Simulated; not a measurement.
# Electronic density of states of Au

Gold (Au) (space group Fm3̄m, No. 225), with a = 4.070 Å. An LDA calculation with spin–orbit coupling by the program (a plane-wave cutoff of 420 eV and 18 × 18 × 18 k-points); the density of states was taken on 30 × 30 × 30 k-points. The curves are smoothed (Gaussian, σ = 0.15 eV). Zero is the Fermi level. Much of the empty weight without a curve is what the projection leaves unassigned; the run counts them as Au 6p, though other empty shells have a part in them.

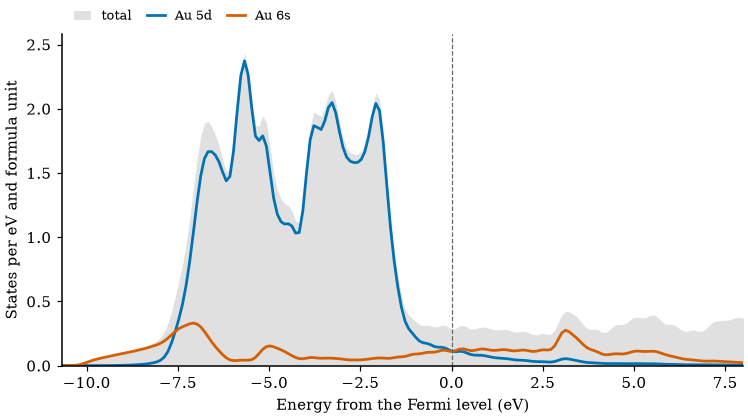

At the Fermi level the density of states is 0.29 states per eV and formula unit, a mix of Au 6s (39 %) and Au 5d (39 %). That is read off the smoothed curve; the run's unsmoothed value, 0.21, hangs more on the mesh. In the bands from −10.1 to −0.1 eV the Au 5d states hold 9.7 electrons per atom, on average at −4.3 eV. The tallest filled peak in the plot stands near −5.7 eV and is almost purely Au 5d (97 %).

Run time: 8.2 s on 4 threads of Intel Xeon 6975P-C (Granite Rapids), shared host (SCF and DOS, LDA, spin-orbit, Au, 1 atom, k-mesh 18×18×18, cutoff 420 eV, dense mesh 30×30×30).
